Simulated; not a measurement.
# Vibrational modes of NiTe₂

Melonite (NiTe₂, space group P3̄m1, No. 164), a = 3.783 Å and c = 5.033 Å. The arrows show how the atoms move in two of the vibrations at the zone centre; half a period later all arrows turn round. Modes computed with PBEsol+D3(BJ), with spin–orbit coupling by linear response (a plane-wave cutoff of 420 eV and 15 × 15 × 10 k-points), at the computed lattice constants.

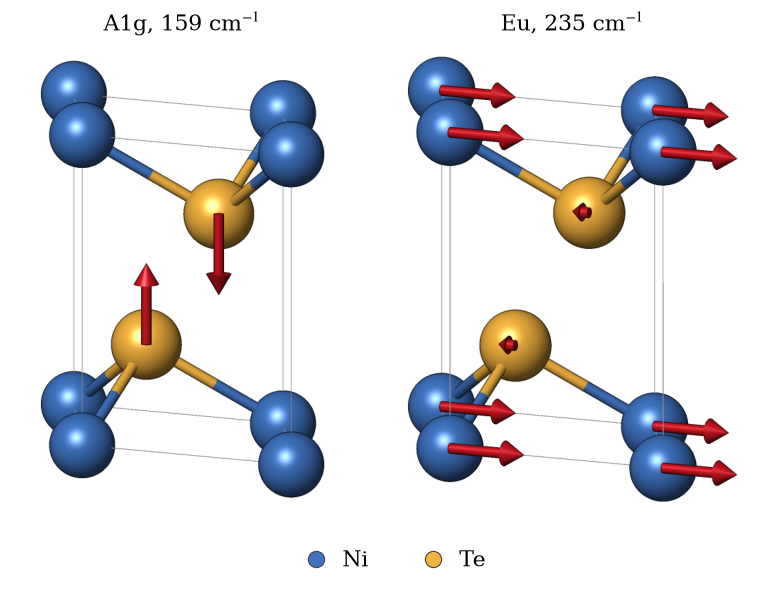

- The A1g mode at 159 cm⁻¹: the Ni atom stays at rest and the Te atoms move.
- The Eu mode at 235 cm⁻¹ is twofold, so the motion can also point elsewhere; in it Ni has 81 % of the kinetic energy.

Cost of the run (DFPT phonons, PBEsol+D3(BJ), spin-orbit, NiTe2, 3 atoms, k-mesh 15×15×10, cutoff 420 eV): 78 min of wall time on 4 threads of Intel Xeon at 2.50GHz (Skylake/Cascade Lake), shared host.
